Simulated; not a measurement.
**Geometry relaxation of Ti3O (part 1 of 2)**

- system: Ti3O (slab, 4 atoms in the cell)
- method: DFT PBE, scalar-relativistic, plane waves, PAW, PAW set soft_1, no spin polarisation

The structure derives from an entry of the Crystallography Open Database. The input holds or restrains some coordinates. Forces given for the steps count only the free coordinates. Figures and captions count atoms from 1; the log counts them from 0 in places.

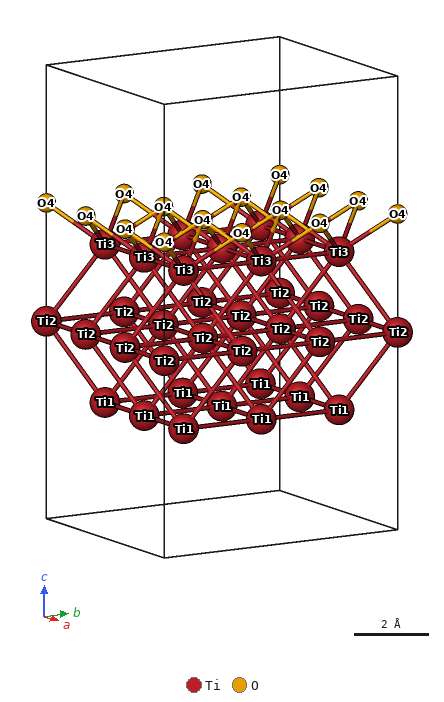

*The structure as given in the input (ball-and-stick view of the 3 × 3 repeat of the cell, with the vacuum cut short, seen slightly off an axis; atoms are numbered from 1 in the order of the input). An atom can appear more than once, as a periodic image.*

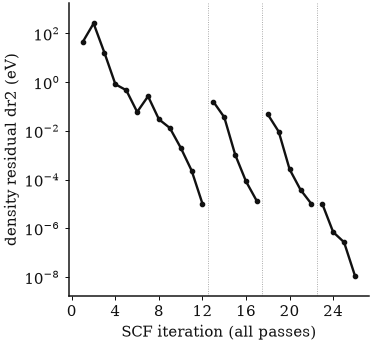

*Convergence of the self-consistent field: density residual dr2 against the SCF iteration. The dotted lines part the SCF passes of the relaxation: geometry steps, rejected trials and re-solves on a re-selected basis.*

The passes take 12, 5, 5 and 4 iterations.

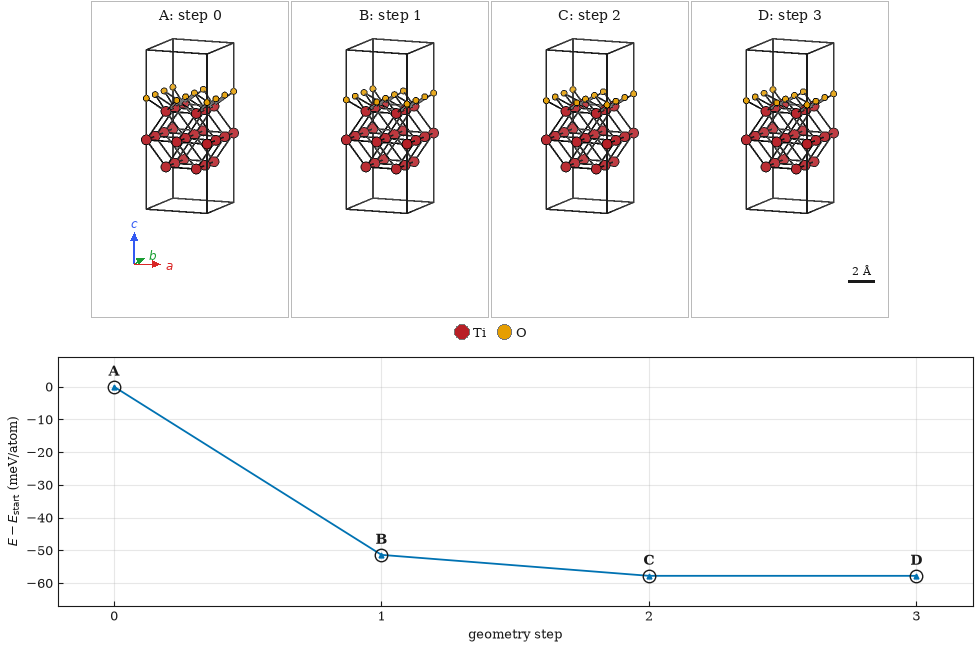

*Frames of the restrained relaxation (ball-and-stick view of the 2 × 3 repeat of the cell, with the vacuum cut short, seen slightly off an axis) above the curves, on which the letters mark them (the first geometry is step 0 here and step 1 in the log).*

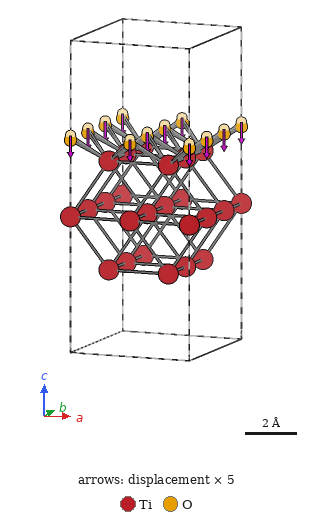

*Start (faint) and end (solid) with the displacements as pink arrows, magnified 5 times (ball-and-stick view of the 2 × 3 repeat of the cell, with the vacuum cut short, seen slightly off an axis).*

O4 moves most: 0.19 Å. Ti stays in place. The lattice vectors keep their values. Among the contacts that change: Ti3–O4 1.953 → 1.857 Å. Among the angles that change: Ti3–O4–Ti3 112.9° → 122.4°, Ti3–O4–Ti3 129.7° → 137.5°, Ti3–O4–Ti3 76.4° → 79.9°. Over 3 geometry steps the energy falls by 57.8 meV per atom. Largest force component: 2.4 eV/Å at the start, 0.0099 eV/Å at the end. (Atoms are counted from 1 in the order of the input.)

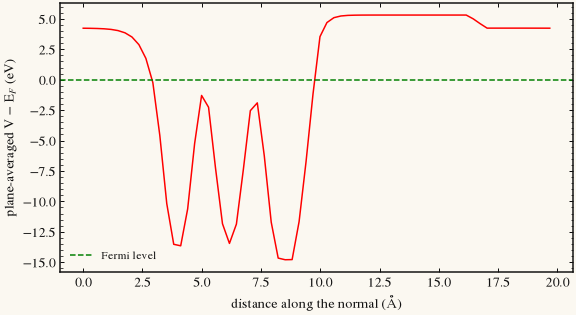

*Plane average of the electrostatic potential energy of an electron across the cell, from the Fermi level.*

The vacuum level lies 5.31 eV above the Fermi level on the upper side and 4.24 eV on the lower.

The input and output of the run follow.

### Input file
```yaml
crystal:
  lattice:
    - [2.8192036113, 0.0, 0.0]
    - [-0.9397345371, 2.6579706548, 0.0]
    - [0.0, 0.0, 19.8263798066]
  atoms:
    - { symbol: Ti, position: [0.5, 0.5, 0.2017514059] }
    - { symbol: Ti, position: [0.0, 0.0, 0.3111715142] }
    - { symbol: Ti, position: [0.5, 0.5, 0.419964708] }
    - { symbol: O, position: [1.0, 1.0, 0.4744375876] }
basis:
  ecutwfc: 420
kpoints:
  mp_grid: { grid: [10, 10, 1] }
hamiltonian:
  xc: pbe
  pseudopotentials: { kind: paw, paw: { folder: soft_1 } }
scf:
  occupations: { method: gaussian, width: 0.1 }
output:
  forces: true
  eigenvalues: true
relax:
  adjacent_minimum: "off"
  f_tol: 0.025
  max_steps: 16
  constraints: [{ sites: [0, 1, 2] }, { sites: [3], fix: xy }]
efield:
  axis: 3
  dipole_correction: true
  ramp_width: 0.04
```

Launch command:
```bash
dft run input.yaml --threads 1 --pin off --max-ram 3072MiB --backend cpu --events-out ev --progress --plain --runs-dir out
```

### Log
```
Engine: dft, aarch64-unknown-linux-gnu
Pseudopotentials: kind: paw
Pseudopotential: Ti, paw, valence charge 12, recommended cutoff 420 eV (normal), [file]
Pseudopotential: O, paw, valence charge 6, recommended cutoff 420 eV (normal), [file]
Functional definition: PBE
  parameter kappa = 0.804
  parameter beta = 0.06672455060314922
  exchange = pbe_x(kappa = kappa, mu = beta*pi^2/3)
  correlation = pbe_c(beta = beta)
Crystal: 4 atoms, lattice volume = 148.566 Å³
Basis set: ecut = 420 eV, 2913 PW (Γ), exchange–correlation on 40×40×270 points (8 copies of the dense FFT grid, shifted against one another)
Bands: 26, of which v1, the nominal top of the filled ones, is band 21 counted from 1 (20 counted from 0)
Symmetry: 4 space group operations
Space group: Cmm2 (ITA 35), of the structure as read, at distance tolerance 5.3e-5 Å
k-points: 31 of 100
Non-local potential: Ti, projectors of the file, l = 0: 3, l = 1: 2, l = 2: 3, l = 3: 1
Non-local potential: O, projectors of the file, l = 0: 2, l = 1: 2, l = 2: 1
PAW form: soft (Blöchl's): semilocal exchange-correlation on the pseudo side does not see the compensation charge
PAW one-centre angular grid: Ti, 590 points (default); XC on 64 Gauss nodes
PAW one-centre angular grid: O, 110 points (default); XC on 64 Gauss nodes
Initial density: superposition of atomic densities (neutral atoms: chi_scale 0, normalization atom)
Initial wavefunctions: pseudopotential atomic-orbital guess
Functional: x = pbe(κ = 0.804, μ = 0.2195149727645171), c = pbe(β = 0.06672455060314922)
SCF iter   1: F=—  HF=-8070.713380 eV  |F-HF|=—  |Δ(HF+E_count)|=         —  Δρ=8.65e-2  dr2=4.45e1  ethr=3.10e-3  p=0.000 e·Å  D=4.80e-7 V/Å  ΔV_dip=-0.00 eV  dr2_dipole=8.17e0  V_vac-E_F(+/−)=8.52/8.52 eV  ⟨swp⟩=7.9  Hψ=4217  notcnv=0
efield: sawtooth ramp at fractional position 0.8181 (placed from the atoms, in the widest stretch of the axis that holds none; the zero of the levels goes with the place), width 0.0400; the density the first Hamiltonian is built on has a dipole p = 0.000 e·Å; the dipole correction subtracts the counter field D = 4.80e-7 V/Å, which shifts the + side's vacuum level by -0.00 eV against the − side's; the planar-averaged density in the ramp window peaks in size at 7.8e-7 e/Å³
preconditioner: auto → LDOS  [metal: Δε(μ)=0.027 eV  Ē_g=4.655 eV  σ=0.100 eV  W_gap=0.15  n_scr=12 (ndim 8)  ℏωp=12.2 eV  f_vac=0.542  D(μ)=3.47/eV (n_scr^D=12)  β→1.0]
SCF iter   2: F=—  HF=-8077.323797 eV  |F-HF|=—  |Δ(HF+E_count)|=    6.61e0  Δρ=1.40e-1  dr2=2.57e2  ethr=3.10e-3  p=-0.385 e·Å  D=-4.69e-1 V/Å  ΔV_dip=9.30 eV  dr2_dipole=1.59e2  V_vac-E_F(+/−)=6.25/-3.05 eV  ⟨swp⟩=12.5  Hψ=5101  notcnv=0  defer=23  recentre
SCF iter   3: F=—  HF=-8067.553480 eV  |F-HF|=—  |Δ(HF+E_count)|=    9.77e0  Δρ=4.37e-2  dr2=1.58e1  ethr=3.10e-3  p=-0.046 e·Å  D=-5.61e-2 V/Å  ΔV_dip=1.11 eV  dr2_dipole=3.69e0  V_vac-E_F(+/−)=7.60/6.52 eV  ⟨swp⟩=8.9  Hψ=3962  notcnv=0  defer=11
SCF iter   4: F=—  HF=-8066.816220 eV  |F-HF|=—  |Δ(HF+E_count)|=   7.37e-1  Δρ=1.42e-2  dr2=8.16e-1  ethr=3.10e-3  p=0.144 e·Å  D=1.75e-1 V/Å  ΔV_dip=-3.48 eV  dr2_dipole=2.20e-2  V_vac-E_F(+/−)=7.05/10.50 eV  ⟨swp⟩=5.1  Hψ=1774  notcnv=0  defer=15
SCF iter   5: F=—  HF=-8066.638123 eV  |F-HF|=—  |Δ(HF+E_count)|=   1.78e-1  Δρ=7.15e-3  dr2=4.64e-1  ethr=1.94e-3  p=0.037 e·Å  D=4.53e-2 V/Å  ΔV_dip=-0.90 eV  dr2_dipole=1.28e-2  V_vac-E_F(+/−)=6.77/7.66 eV  ⟨swp⟩=2.5  Hψ=1085  notcnv=0  defer=11
SCF iter   6: F=—  HF=-8066.594007 eV  |F-HF|=—  |Δ(HF+E_count)|=   4.41e-2  Δρ=4.17e-3  dr2=5.95e-2  ethr=1.10e-3  p=-0.165 e·Å  D=-2.01e-1 V/Å  ΔV_dip=3.99 eV  dr2_dipole=4.34e-2  V_vac-E_F(+/−)=6.76/2.79 eV  ⟨swp⟩=2.7  Hψ=1187  notcnv=0  defer=12
SCF iter   7: F=—  HF=-8066.608506 eV  |F-HF|=—  |Δ(HF+E_count)|=   1.45e-2  Δρ=2.69e-3  dr2=2.62e-1  ethr=1.42e-4  p=-0.180 e·Å  D=-2.19e-1 V/Å  ΔV_dip=4.35 eV  dr2_dipole=1.75e-1  V_vac-E_F(+/−)=6.57/2.24 eV  ⟨swp⟩=2.9  Hψ=1499  notcnv=0  defer=9  recentre
SCF iter   8: F=—  HF=-8066.588149 eV  |F-HF|=—  |Δ(HF+E_count)|=   2.04e-2  Δρ=1.57e-3  dr2=2.96e-2  ethr=1.42e-4  p=-0.155 e·Å  D=-1.89e-1 V/Å  ΔV_dip=3.74 eV  dr2_dipole=2.75e-2  V_vac-E_F(+/−)=6.55/2.82 eV  ⟨swp⟩=2.2  Hψ=942  notcnv=0  defer=8
SCF iter   9: F=—  HF=-8066.582481 eV  |F-HF|=—  |Δ(HF+E_count)|=   5.67e-3  Δρ=6.77e-4  dr2=1.31e-2  ethr=7.06e-5  p=-0.140 e·Å  D=-1.71e-1 V/Å  ΔV_dip=3.39 eV  dr2_dipole=1.40e-2  V_vac-E_F(+/−)=6.55/3.17 eV  ⟨swp⟩=1.4  Hψ=848  notcnv=0  defer=7
SCF iter  10: F=—  HF=-8066.577085 eV  |F-HF|=—  |Δ(HF+E_count)|=   5.40e-3  Δρ=5.09e-4  dr2=2.02e-3  ethr=3.13e-5  p=-0.099 e·Å  D=-1.20e-1 V/Å  ΔV_dip=2.38 eV  dr2_dipole=6.27e-4  V_vac-E_F(+/−)=6.53/4.15 eV  ⟨swp⟩=2.3  Hψ=964  notcnv=0  defer=7
SCF iter  11: F=—  HF=-8066.577394 eV  |F-HF|=—  |Δ(HF+E_count)|=   3.09e-4  Δρ=1.75e-4  dr2=2.34e-4  ethr=4.81e-6  p=-0.096 e·Å  D=-1.17e-1 V/Å  ΔV_dip=2.32 eV  dr2_dipole=6.26e-5  V_vac-E_F(+/−)=6.54/4.22 eV  ⟨swp⟩=2.2  Hψ=1050  notcnv=0  defer=7
SCF iter  12: F=-8066.577456 eV  HF=-8066.577452 eV  |F-HF|=3.35e-6  |Δ(HF+E_count)|=   5.83e-5  Δρ=6.86e-5  dr2=1.00e-5  ethr=3.72e-8  p=-0.096 e·Å  D=-1.17e-1 V/Å  ΔV_dip=2.31 eV  dr2_dipole=3.08e-6  V_vac-E_F(+/−)=6.54/4.22 eV  ⟨swp⟩=13.4  Hψ=5602  notcnv=0
SCF 1 converged in 12 iterations: F = -8066.577456 eV  dr2 = 1.00e-5
  greatest PAW one-centre occupation: 0.999 electrons in one spin orbital (limit 2), on the Ti atom at site 1 (counted from 0), in its partial waves of l = 0
relax step   1: F+E_penalty+E_count = -8066.57745569 eV  Δ(F+E_penalty+E_count) = +0.000e0 eV  max|allowed force component| = 2.419e0 eV/Å  Δτ_max = 0.0000 Å  (12 SCF iters, dr2 threshold 1.56e-5 eV, accepted)
Initial density: handed on by an earlier stage of this run
Initial wavefunctions: those handed on with the density
iter 1 solved again at ethr=4.08e-4 eV; its pass at ethr=3.10e-3 eV (dr2=1.71e-1 eV) is discarded
```

A run of the PBE relaxation behind this (4 atoms in its input) took 54 s of wall time on one thread of Arm Neoverse V2, with a peak memory of 0.39 GiB. The host was shared, and the program was a development build.
